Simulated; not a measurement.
Consider BaAl₂Ga₂.

Space group I4/mmm. The cell comes from a database of computed structures, not from a measurement.

```
CELL_PARAMETERS angstrom
4.50176 0.00000 0.00000
0.00000 4.50176 0.00000
0.00000 0.00000 11.12132
ATOMIC_POSITIONS crystal
Ba 0.00000 0.00000 0.00000
Ba 0.50000 0.50000 0.50000
Al 0.00000 0.50000 0.25000
Al 0.50000 0.00000 0.75000
Al 0.50000 0.00000 0.25000
Al 0.00000 0.50000 0.75000
Ga 0.00000 0.00000 0.37971
Ga 0.50000 0.50000 0.87971
Ga 0.50000 0.50000 0.12029
Ga 0.00000 0.00000 0.62029
```

All numbers below come from DFT r2SCAN, scalar-relativistic, plane waves, PAW.

> How does the converged density differ from a superposition of free atoms?

Al–Ga (2.67 Å): Δρ is +0.06 e/Å³ at the midpoint.
- Ga–Ga (2.68 Å): Δρ is +0.07 e/Å³ at the midpoint.
- Ba–Ga (3.45 Å): Δρ is about zero at the midpoint.
- Al–Ba (3.58 Å): Δρ is −0.010 e/Å³ at the midpoint.
- Over the whole cell, outside the masked cores, the largest gain, 0.07 e/Å³, lies 1.3 Å from a gallium nucleus, and the largest loss lies at the edge of the masked core of Al.
- In all about 0.20 e an atom is rearranged against the free atoms.
- Bader charges: Ba +1.17, Al +0.79 and Ga −1.38 e. Among metals such charges hang on how the charge between the atoms is shared out.

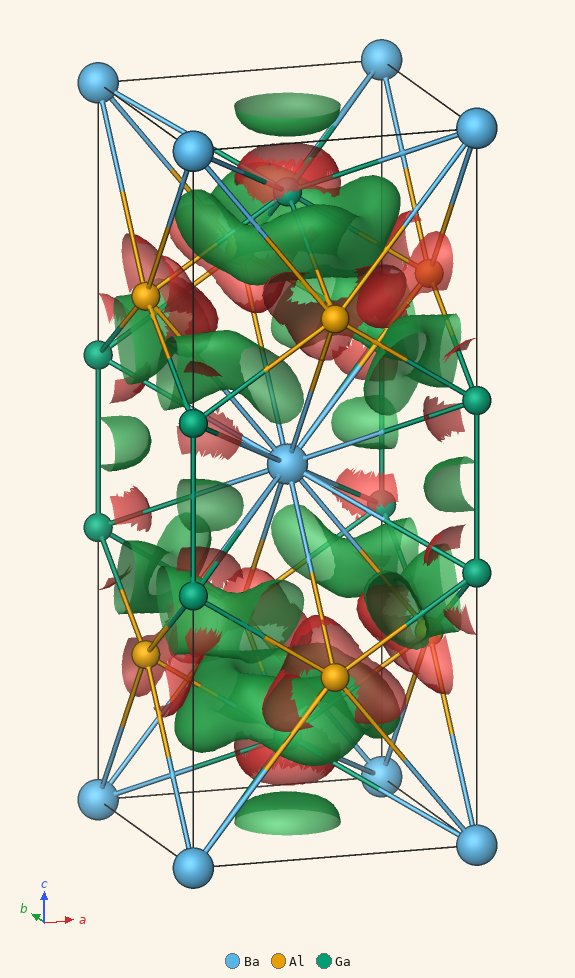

Computed deformation density: green surfaces at +0.03 and red ones at −0.03 e/Å³, in the conventional cell seen slightly off an axis (the regions close to the nuclei are left out).

Cores are masked to 1.0 Å (Ba), 0.8 Å (Al) and 0.8 Å (Ga).

In a PAW calculation such maps are meaningful between the atoms, not at the nuclei.

The run behind this (5 atoms in its input) needed 74 s of wall time on 2 threads of Arm Neoverse N1, with a peak memory of 0.74 GiB. Launch command: `dft run input.yaml --threads 2 --pin off --max-ram 4096MiB --backend cpu --events-out ev --progress --plain --runs-dir out`. The host was shared, and the program was a development build.
